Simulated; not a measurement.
# LuAlCu$_{4}$: geometry relaxation (part 1 of 2)

System: LuAlCu$_{4}$ (6 atoms in the cell).
Method: DFT PBEsol, scalar-relativistic, plane waves, PAW, no spin polarisation.

The structure derives from a Materials Project entry. It belongs to a series of runs on one base structure; here: La -> Lu on all its sites, cell and atoms relaxed. Figures and captions count atoms from 1; the log counts them from 0 in places.

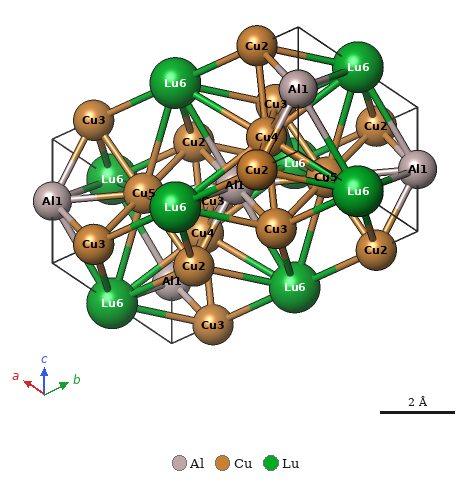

Figure 1. The starting structure (ball-and-stick view of the cell 2 times as large as that of the calculation, set on its symmetry axes, seen at an oblique angle; atoms are numbered from 1 in the order of the input).

Input
```yaml
crystal:
  lattice:
    - [2.5613167991, -4.3417730417, 0.0]
    - [2.5613167991, 4.3417730417, 0.0]
    - [0.0, 0.0, 4.0684848766]
  atoms:
    - { symbol: Al, position: [0.0, 0.0, 0.5] }
    - { symbol: Cu, position: [0.1675753402, 0.8324246598, 0.0] }
    - { symbol: Cu, position: [0.8324246598, 0.1675753402, 0.0] }
    - { symbol: Cu, position: [0.0, 0.5, 0.5] }
    - { symbol: Cu, position: [0.5, 0.0, 0.5] }
    - { symbol: Lu, position: [0.5, 0.5, 0.0] }
basis:
  ecutwfc: 420
kpoints:
  mp_grid: { grid: [8, 8, 8] }
hamiltonian:
  xc: pbesol
scf:
  occupations: { method: gaussian, width: 0.05 }
output:
  forces: true
  stress: true
  eigenvalues: true
relax:
  adjacent_minimum: "off"
  f_tol: 0.01
  max_steps: 50
  cell: { stress_tol: 0.1 }
```

Run on 8 threads of Arm Neoverse V1, 24 GiB of memory available, shared host.

Launched with:
```bash
dft run input.yaml --threads 8 --pin off --max-ram 14336MiB --backend cpu --events-out ev --progress --plain --runs-dir out
```

Output
```
Engine: dft, aarch64-unknown-linux-gnu
Pseudopotentials: kind: paw
Pseudopotential: Al, paw, valence charge 3, recommended cutoff 420 eV (normal), Al.paw
Pseudopotential: Cu, paw, valence charge 19, recommended cutoff 420 eV (normal), Cu.paw
Pseudopotential: Lu, paw, valence charge 25, recommended cutoff 420 eV (normal), Lu.paw
Functional definition: PBEsol
  exchange = pbesol_x
  correlation = pbesol_c
Crystal: 6 atoms, lattice volume = 90.488 Å³
Basis set: ecut = 420 eV, 1751 PW (Γ), exchange–correlation on 72×72×60 points (8 copies of the dense FFT grid, shifted against one another)
Bands: 63, of which v1, the nominal top of the filled ones, is band 52 counted from 1 (51 counted from 0)
Symmetry: 8 space group operations
Space group: Cmmm (ITA 65), of the structure as read, at distance tolerance 4.5e-5 Å
k-points: 105 of 512
Non-local potential: Al, projectors of the file, l = 0: 2, l = 1: 2, l = 2: 1
Non-local potential: Cu, projectors of the file, l = 0: 3, l = 1: 2, l = 2: 3, l = 3: 1
Non-local potential: Lu, projectors of the file, l = 0: 3, l = 1: 2, l = 2: 2, l = 3: 3
PAW form: soft (Blöchl's): semilocal exchange-correlation on the pseudo side does not see the compensation charge
PAW frozen core: Al, regenerated for the run's functional, and the local potential with it (the file was generated under x = pbe(κ = 0.804, μ = 0.2195149727645171), c = pbe(β = 0.06672455060314922))
PAW frozen core: Cu, regenerated for the run's functional, and the local potential with it (the file was generated under x = pbe(κ = 0.804, μ = 0.2195149727645171), c = pbe(β = 0.06672455060314922))
PAW frozen core: Lu, regenerated for the run's functional, and the local potential with it (the file was generated under x = pbe(κ = 0.804, μ = 0.2195149727645171), c = pbe(β = 0.06672455060314922))
PAW one-centre angular grid: Al, 110 points (default); XC on 64 Gauss nodes
PAW one-centre angular grid: Cu, 590 points (default); XC on 64 Gauss nodes
PAW one-centre angular grid: Lu, 590 points (default); XC on 64 Gauss nodes
Initial density: superposition of atomic densities (neutral atoms: chi_scale 0, normalization atom), corrected by the library's trained network
Initial wavefunctions: pseudopotential atomic-orbital guess
Functional: x = pbesol(κ = 0.804, μ = 0.12345679012345678), c = pbesol(β = 0.046)
SCF iter   1: F=—  HF=-41492.870350 eV  |F-HF|=—  |Δ(HF+E_count)|=         —  Δρ=1.37e-2  dr2=1.01e-1  ethr=1.77e-3  ⟨swp⟩=5.2  Hψ=28504  notcnv=0  defer=37
preconditioner: auto → Kerker (q_TF=auto, 2.792 Å⁻¹)  [metal: Δε(μ)=0.001 eV  Ē_g=10.018 eV  σ=0.050 eV  W_gap=0.01  n_scr=26 (ndim 8)  ℏωp=32.7 eV  f_vac=0.000  D(μ)=3.74/eV (n_scr^D=26)]
SCF iter   2: F=—  HF=-41492.850887 eV  |F-HF|=—  |Δ(HF+E_count)|=   1.95e-2  Δρ=1.54e-3  dr2=3.29e-3  ethr=9.75e-5  ⟨swp⟩=2.6  Hψ=13628  notcnv=0  defer=499
SCF iter   3: F=—  HF=-41492.849842 eV  |F-HF|=—  |Δ(HF+E_count)|=   1.04e-3  Δρ=1.62e-3  dr2=2.84e-3  ethr=3.16e-6  ⟨swp⟩=2.0  Hψ=11297  notcnv=0  defer=499
SCF iter   4: F=—  HF=-41492.849458 eV  |F-HF|=—  |Δ(HF+E_count)|=   3.84e-4  Δρ=6.09e-4  dr2=5.42e-4  ethr=2.73e-6  ⟨swp⟩=2.0  Hψ=9727  notcnv=0  defer=499
SCF iter   5: F=—  HF=-41492.849119 eV  |F-HF|=—  |Δ(HF+E_count)|=   3.39e-4  Δρ=3.46e-4  dr2=1.83e-4  ethr=5.21e-7  ⟨swp⟩=3.0  Hψ=11743  notcnv=0  defer=499
SCF iter   6: F=—  HF=-41492.849089 eV  |F-HF|=—  |Δ(HF+E_count)|=   2.92e-5  Δρ=1.17e-4  dr2=1.09e-5  ethr=1.76e-7  ⟨swp⟩=2.0  Hψ=10304  notcnv=0  defer=499
SCF iter   7: F=—  HF=-41492.849108 eV  |F-HF|=—  |Δ(HF+E_count)|=   1.89e-5  Δρ=6.66e-5  dr2=3.19e-6  ethr=1.05e-8  ⟨swp⟩=2.1  Hψ=11498  notcnv=0  defer=499
SCF iter   8: F=—  HF=-41492.849108 eV  |F-HF|=—  |Δ(HF+E_count)|=   5.14e-7  Δρ=2.72e-5  dr2=4.34e-7  ethr=3.07e-9  ⟨swp⟩=2.2  Hψ=11657  notcnv=0  defer=499
SCF iter   9: F=-41492.849108 eV  HF=-41492.849108 eV  |F-HF|=2.21e-8  |Δ(HF+E_count)|=   1.16e-7  Δρ=6.04e-6  dr2=3.42e-8  ethr=9.62e-11  ⟨swp⟩=11.7  Hψ=44521  notcnv=0
SCF 1 converged in 9 iterations: F = -41492.849108 eV  dr2 = 3.42e-8
  greatest PAW one-centre occupation: 1.000 electrons in one spin orbital (limit 2), on the Cu atom at site 4 (counted from 0), in its partial waves of l = 0
relax step   1: F+E_penalty+E_count = -41492.84910769 eV  Δ(F+E_penalty+E_count) = +0.000e0 eV  max|allowed force component| = 1.444e-2 eV/Å  Δτ_max = 0.0000 Å  P = -4.781 GPa  Ω = 90.488 Å³  (9 SCF iters, dr2 threshold 1.00e-7 eV, accepted)
Crystal: 6 atoms, lattice volume = 87.289 Å³
Basis set: ecut = 420 eV, 1683 PW (Γ), exchange–correlation on 72×72×60 points (8 copies of the dense FFT grid, shifted against one another)
Initial density: handed on by an earlier stage of this run
Initial wavefunctions: those handed on with the density
iter 1 solved again at ethr=2.82e-4 eV; its pass at ethr=3.10e-3 eV (dr2=2.93e-1 eV) is discarded
SCF iter   1: F=—  HF=-41492.972334 eV  |F-HF|=—  |Δ(HF+E_count)|=         —  Δρ=1.99e-2  dr2=2.94e-1  ethr=2.82e-4  ⟨swp⟩=2.9  Hψ=39575  notcnv=0
preconditioner: auto → Kerker (q_TF=auto, 2.809 Å⁻¹)  [metal: Δε(μ)=0.009 eV  Ē_g=10.168 eV  σ=0.050 eV  W_gap=0.10  n_scr=26 (ndim 8)  ℏωp=33.3 eV  f_vac=0.000  D(μ)=3.69/eV (n_scr^D=26)]
SCF iter   2: F=—  HF=-41492.933364 eV  |F-HF|=—  |Δ(HF+E_count)|=   3.90e-2  Δρ=4.95e-3  dr2=3.55e-2  ethr=2.82e-4  ⟨swp⟩=2.2  Hψ=10467  notcnv=0
SCF iter   3: F=—  HF=-41492.926869 eV  |F-HF|=—  |Δ(HF+E_count)|=   6.50e-3  Δρ=2.42e-3  dr2=1.20e-2  ethr=3.41e-5  ⟨swp⟩=2.0  Hψ=11350  notcnv=0  defer=15
SCF iter   4: F=—  HF=-41492.925318 eV  |F-HF|=—  |Δ(HF+E_count)|=   1.55e-3  Δρ=1.16e-3  dr2=1.93e-3  ethr=1.16e-5  ⟨swp⟩=2.6  Hψ=10922  notcnv=0  defer=15
SCF iter   5: F=—  HF=-41492.924724 eV  |F-HF|=—  |Δ(HF+E_count)|=   5.94e-4  Δρ=6.66e-4  dr2=8.51e-4  ethr=1.85e-6  ⟨swp⟩=3.1  Hψ=12647  notcnv=0  defer=471
SCF iter   6: F=—  HF=-41492.924597 eV  |F-HF|=—  |Δ(HF+E_count)|=   1.28e-4  Δρ=5.52e-4  dr2=1.83e-4  ethr=8.18e-7  ⟨swp⟩=2.2  Hψ=10592  notcnv=0  defer=471
SCF iter   7: F=—  HF=-41492.924574 eV  |F-HF|=—  |Δ(HF+E_count)|=   2.26e-5  Δρ=4.88e-4  dr2=1.09e-4  ethr=1.76e-7  ⟨swp⟩=2.9  Hψ=13808  notcnv=0  defer=471
SCF iter   8: F=—  HF=-41492.924556 eV  |F-HF|=—  |Δ(HF+E_count)|=   1.83e-5  Δρ=2.54e-4  dr2=2.96e-5  ethr=1.05e-7  ⟨swp⟩=2.2  Hψ=10630  notcnv=0  defer=471
SCF iter   9: F=—  HF=-41492.924551 eV  |F-HF|=—  |Δ(HF+E_count)|=   5.08e-6  Δρ=7.91e-5  dr2=2.81e-6  ethr=2.84e-8  ⟨swp⟩=2.3  Hψ=10799  notcnv=0  defer=471
SCF iter  10: F=-41492.924550 eV  HF=-41492.924550 eV  |F-HF|=2.01e-7  |Δ(HF+E_count)|=   5.48e-7  Δρ=1.79e-5  dr2=1.46e-7  ethr=5.77e-10  ⟨swp⟩=11.7  Hψ=50119  notcnv=0
SCF 2 converged in 10 iterations: F = -41492.924550 eV  dr2 = 1.46e-7
relax step   2: F+E_penalty+E_count = -41492.92454985 eV  Δ(F+E_penalty+E_count) = -7.544e-2 eV  max|allowed force component| = 2.666e-2 eV/Å  Δτ_max = 0.0009 Å  P = -0.925 GPa  Ω = 87.289 Å³  energy of the carried Pulay correction = +1.491e-3 eV  (10 SCF iters, dr2 threshold 6.00e-7 eV, accepted)
Crystal: 6 atoms, lattice volume = 86.348 Å³
Basis set: ecut = 420 eV, 1675 PW (Γ), exchange–correlation on 72×72×60 points (8 copies of the dense FFT grid, shifted against one another)
iter 1 solved again at ethr=2.53e-5 eV; its pass at ethr=3.10e-3 eV (dr2=2.63e-2 eV) is discarded
SCF iter   1: F=—  HF=-41492.934681 eV  |F-HF|=—  |Δ(HF+E_count)|=         —  Δρ=5.95e-3  dr2=2.63e-2  ethr=2.53e-5  ⟨swp⟩=3.0  Hψ=40471  notcnv=0
preconditioner: auto → Kerker (q_TF=auto, 2.814 Å⁻¹)  [metal: Δε(μ)=0.018 eV  Ē_g=10.286 eV  σ=0.050 eV  W_gap=0.20  n_scr=26 (ndim 8)  ℏωp=33.4 eV  f_vac=0.000  D(μ)=3.20/eV (n_scr^D=26)]
SCF iter   2: F=—  HF=-41492.931141 eV  |F-HF|=—  |Δ(HF+E_count)|=   3.54e-3  Δρ=1.44e-3  dr2=3.19e-3  ethr=2.53e-5  ⟨swp⟩=2.0  Hψ=9708  notcnv=0
SCF iter   3: F=—  HF=-41492.930474 eV  |F-HF|=—  |Δ(HF+E_count)|=   6.67e-4  Δρ=7.93e-4  dr2=1.22e-3  ethr=3.07e-6  ⟨swp⟩=2.5  Hψ=10770  notcnv=0
SCF iter   4: F=—  HF=-41492.930275 eV  |F-HF|=—  |Δ(HF+E_count)|=   1.98e-4  Δρ=2.29e-4  dr2=1.13e-4  ethr=1.17e-6  ⟨swp⟩=2.0  Hψ=10388  notcnv=0
SCF iter   5: F=—  HF=-41492.930351 eV  |F-HF|=—  |Δ(HF+E_count)|=   7.53e-5  Δρ=2.63e-4  dr2=5.34e-5  ethr=1.09e-7  ⟨swp⟩=3.2  Hψ=13945  notcnv=0
SCF iter   6: F=—  HF=-41492.930283 eV  |F-HF|=—  |Δ(HF+E_count)|=   6.73e-5  Δρ=1.12e-4  dr2=7.29e-6  ethr=5.14e-8  ⟨swp⟩=3.0  Hψ=12077  notcnv=0
SCF iter   7: F=—  HF=-41492.930282 eV  |F-HF|=—  |Δ(HF+E_count)|=   1.56e-6  Δρ=1.10e-4  dr2=4.86e-6  ethr=7.01e-9  ⟨swp⟩=3.0  Hψ=15320  notcnv=0
SCF iter   8: F=-41492.930280 eV  HF=-41492.930281 eV  |F-HF|=5.91e-7  |Δ(HF+E_count)|=   1.14e-6  Δρ=2.88e-5  dr2=3.39e-7  ethr=5.77e-10  ⟨swp⟩=8.3  Hψ=47238  notcnv=0
SCF 3 converged in 8 iterations: F = -41492.930280 eV  dr2 = 3.39e-7
relax step   3: F+E_penalty+E_count = -41492.93028014 eV  Δ(F+E_penalty+E_count) = -5.730e-3 eV  max|allowed force component| = 1.860e-2 eV/Å  Δτ_max = 0.0027 Å  P = +0.341 GPa  Ω = 86.348 Å³  energy of the carried Pulay correction = +1.939e-3 eV  (8 SCF iters, dr2 threshold 6.00e-7 eV, accepted)
Crystal: 6 atoms, lattice volume = 86.428 Å³
iter 1 solved again at ethr=6.54e-7 eV; its pass at ethr=3.10e-3 eV (dr2=6.80e-4 eV) is discarded
SCF iter   1: F=—  HF=-41492.930672 eV  |F-HF|=—  |Δ(HF+E_count)|=         —  Δρ=1.20e-3  dr2=6.85e-4  ethr=6.54e-7  ⟨swp⟩=3.2  Hψ=28140  notcnv=0
preconditioner: auto → Kerker (q_TF=auto, 2.814 Å⁻¹)  [metal: Δε(μ)=0.021 eV  Ē_g=10.308 eV  σ=0.050 eV  W_gap=0.23  n_scr=26 (ndim 8)  ℏωp=33.4 eV  f_vac=0.000  D(μ)=3.10/eV (n_scr^D=22)]
SCF iter   2: F=—  HF=-41492.930467 eV  |F-HF|=—  |Δ(HF+E_count)|=   2.05e-4  Δρ=6.71e-4  dr2=2.27e-4  ethr=6.54e-7  ⟨swp⟩=1.0  Hψ=6665  notcnv=0
SCF iter   3: F=—  HF=-41492.930407 eV  |F-HF|=—  |Δ(HF+E_count)|=   6.00e-5  Δρ=7.08e-5  dr2=8.31e-6  ethr=2.18e-7  ⟨swp⟩=2.0  Hψ=11680  notcnv=0
SCF iter   4: F=—  HF=-41492.930408 eV  |F-HF|=—  |Δ(HF+E_count)|=   4.44e-7  Δρ=3.96e-5  dr2=3.27e-6  ethr=7.99e-9  ⟨swp⟩=2.0  Hψ=11860  notcnv=0
iter 5 did not close the SCF: its close was put off for the readings that it lacked (scf_convergence_deferred on its scf_iter line)
SCF iter   5: F=-41492.930407 eV  HF=-41492.930407 eV  |F-HF|=2.41e-7  |Δ(HF+E_count)|=   6.20e-7  Δρ=1.48e-5  dr2=1.98e-7  ethr=3.15e-9  ⟨swp⟩=2.0  Hψ=9978  notcnv=0
SCF iter   6: F=-41492.930407 eV  HF=-41492.930407 eV  |F-HF|=3.40e-7  |Δ(HF+E_count)|=   6.28e-9  Δρ=1.31e-5  dr2=1.12e-7  ethr=1.90e-10  ⟨swp⟩=5.0  Hψ=40643  notcnv=0
SCF 4 converged in 6 iterations: F = -41492.930407 eV  dr2 = 1.12e-7
relax step   4: F+E_penalty+E_count = -41492.93040676 eV  Δ(F+E_penalty+E_count) = -1.266e-4 eV  max|allowed force component| = 1.710e-2 eV/Å  Δτ_max = 0.0064 Å  P = +0.226 GPa  Ω = 86.428 Å³  energy of the carried Pulay correction = +1.901e-3 eV  (6 SCF iters, dr2 threshold 3.83e-7 eV, accepted)
Crystal: 6 atoms, lattice volume = 86.574 Å³
iter 1 solved again at ethr=6.28e-7 eV; its pass at ethr=3.10e-3 eV (dr2=6.53e-4 eV) is discarded
SCF iter   1: F=—  HF=-41492.930613 eV  |F-HF|=—  |Δ(HF+E_count)|=         —  Δρ=1.01e-3  dr2=6.67e-4  ethr=6.28e-7  ⟨swp⟩=2.9  Hψ=25694  notcnv=0
preconditioner: auto → Kerker (q_TF=auto, 2.813 Å⁻¹)  [metal: Δε(μ)=0.020 eV  Ē_g=10.300 eV  σ=0.050 eV  W_gap=0.22  n_scr=26 (ndim 8)  ℏωp=33.4 eV  f_vac=0.000  D(μ)=3.09/eV (n_scr^D=22)]
SCF iter   2: F=—  HF=-41492.930509 eV  |F-HF|=—  |Δ(HF+E_count)|=   1.04e-4  Δρ=3.50e-4  dr2=1.03e-4  ethr=6.28e-7  ⟨swp⟩=2.4  Hψ=8927  notcnv=0
SCF iter   3: F=—  HF=-41492.930501 eV  |F-HF|=—  |Δ(HF+E_count)|=   7.73e-6  Δρ=1.40e-4  dr2=2.44e-5  ethr=9.87e-8  ⟨swp⟩=2.0  Hψ=11667  notcnv=0
SCF iter   4: F=—  HF=-41492.930497 eV  |F-HF|=—  |Δ(HF+E_count)|=   4.06e-6  Δρ=3.47e-5  dr2=2.25e-6  ethr=2.35e-8  ⟨swp⟩=2.0  Hψ=11714  notcnv=0
SCF iter   5: F=—  HF=-41492.930498 eV  |F-HF|=—  |Δ(HF+E_count)|=   1.16e-6  Δρ=4.74e-5  dr2=1.06e-6  ethr=2.16e-9  ⟨swp⟩=3.2  Hψ=15514  notcnv=0
SCF iter   6: F=—  HF=-41492.930497 eV  |F-HF|=—  |Δ(HF+E_count)|=   1.34e-6  Δρ=1.12e-5  dr2=1.14e-7  ethr=1.67e-10  ⟨swp⟩=7.9  Hψ=48272  notcnv=0
SCF iter   7: F=-41492.930497 eV  HF=-41492.930497 eV  |F-HF|=4.83e-8  |Δ(HF+E_count)|=   6.62e-8  Δρ=8.59e-6  dr2=5.56e-8  ethr=1.09e-10  ⟨swp⟩=6.2  Hψ=32508  notcnv=0
SCF 5 converged in 7 iterations: F = -41492.930497 eV  dr2 = 5.56e-8
  greatest PAW one-centre occupation: 1.000 electrons in one spin orbital (limit 2), on the Cu atom at site 3 (counted from 0), in its partial waves of l = 0
relax step   5: F+E_penalty+E_count = -41492.93049685 eV  Δ(F+E_penalty+E_count) = -9.010e-5 eV  max|allowed force component| = 1.567e-4 eV/Å  Δτ_max = 0.0029 Å  P = +0.015 GPa  Ω = 86.574 Å³  energy of the carried Pulay correction = +1.831e-3 eV  (7 SCF iters, dr2 threshold 1.74e-7 eV, accepted)
Initial wavefunctions: pseudopotential atomic-orbital guess (no wavefunctions were taken with the density)
iter 1 solved again at ethr=1.12e-8 eV; its pass at ethr=3.10e-3 eV (dr2=1.16e-5 eV) is discarded
SCF iter   1: F=—  HF=-41492.928645 eV  |F-HF|=—  |Δ(HF+E_count)|=         —  Δρ=1.11e-4  dr2=9.48e-7  ethr=1.12e-8  ⟨swp⟩=5.0  Hψ=56473  notcnv=0
preconditioner: auto → Kerker (q_TF=auto, 2.813 Å⁻¹)  [metal: Δε(μ)=0.021 eV  Ē_g=10.296 eV  σ=0.050 eV  W_gap=0.23  n_scr=26 (ndim 8)  ℏωp=33.4 eV  f_vac=0.000  D(μ)=3.11/eV (n_scr^D=26)]
SCF iter   2: F=—  HF=-41492.928667 eV  |F-HF|=—  |Δ(HF+E_count)|=   2.23e-5  Δρ=7.31e-5  dr2=1.82e-6  ethr=9.11e-10  ⟨swp⟩=3.0  Hψ=13802  notcnv=0
SCF iter   3: F=—  HF=-41492.928667 eV  |F-HF|=—  |Δ(HF+E_count)|=   1.78e-7  Δρ=3.06e-5  dr2=2.76e-7  ethr=9.11e-10  ⟨swp⟩=3.1  Hψ=12742  notcnv=0
SCF iter   4: F=—  HF=-41492.928667 eV  |F-HF|=—  |Δ(HF+E_count)|=   6.52e-8  Δρ=1.39e-5  dr2=9.28e-8  ethr=2.65e-10  ⟨swp⟩=3.0  Hψ=12044  notcnv=0
SCF iter   5: F=—  HF=-41492.928667 eV  |F-HF|=—  |Δ(HF+E_count)|=   1.09e-7  Δρ=2.95e-6  dr2=3.86e-9  ethr=8.92e-11  ⟨swp⟩=3.0  Hψ=12256  notcnv=0
SCF iter   6: F=—  HF=-41492.928667 eV  |F-HF|=—  |Δ(HF+E_count)|=   1.19e-8  Δρ=2.02e-6  dr2=8.85e-10  ethr=3.71e-12  ⟨swp⟩=3.0  Hψ=16622  notcnv=0
SCF iter   7: F=-41492.928667 eV  HF=-41492.928667 eV  |F-HF|=1.31e-10  |Δ(HF+E_count)|=  4.37e-11  Δρ=3.69e-7  dr2=1.04e-10  ethr=1.00e-12  ⟨swp⟩=6.0  Hψ=32026  notcnv=0
SCF 6 converged in 7 iterations: F = -41492.928667 eV  dr2 = 1.04e-10
relax step   6: F+E_penalty+E_count = -41492.92866708 eV  Δ(F+E_penalty+E_count) = +1.830e-3 eV  max|allowed force component| = 2.181e-4 eV/Å  Δτ_max = 0.0000 Å  P = +0.020 GPa  Ω = 86.574 Å³  stress off target by 4.59e-2 GPa  SCF on the basis re-selected at this cell (its energy is not comparable with the rows above)  (7 SCF iters)
```

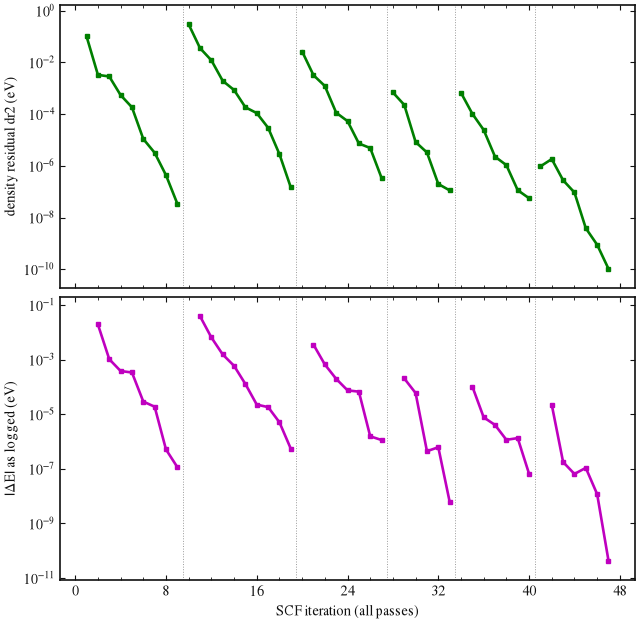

Figure 2. Convergence of the self-consistent field: density residual dr2 and size of the energy change against the SCF iteration. The dotted lines part the SCF passes of the relaxation: geometry steps, rejected trials and re-solves on a re-selected basis. The 6 passes take 6 to 10 iterations each, 47 in all.

The PBEsol cell relaxation behind this (6 atoms in its input) took 45 s of wall time on 8 threads of Arm Neoverse V1. The machine was shared, so the time is rough. The program was a development build.
